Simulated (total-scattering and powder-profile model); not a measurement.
# Pair distribution function of AlCo

AlCo in the cubic space group Pm3̄m, with a = 2.819 Å (computed by DFT). Total scattering of neutrons by this structure would give the G(r) below, computed and cut at Q = 40 Å⁻¹.

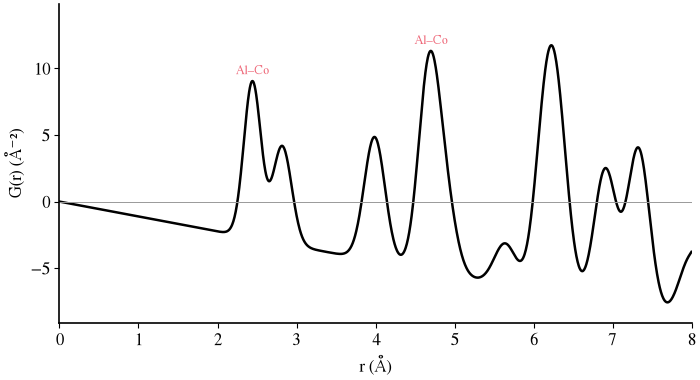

Al–Co pairs make the first peak, at 2.44 Å. In the structure Al has eight Co neighbours at 2.44 Å. Next come Al–Al pairs at 2.82 Å and Co–Co pairs at 2.82 Å. Below the first distance there are no pairs, so G(r) falls along −4πρ₀r, here with ρ₀ = 0.089 atoms/Å³.

| pair | distance (Å) | neighbours per first atom |
| --- | --- | --- |
| Al–Co | 2.44 | 8 |
| Al–Al | 2.82 | 6 |
| Co–Co | 2.82 | 6 |
| Al–Al | 3.99 | 12 |
| Co–Co | 3.99 | 12 |
| Al–Co | 4.68 | 24 |
| Al–Al | 4.88 | 8 |
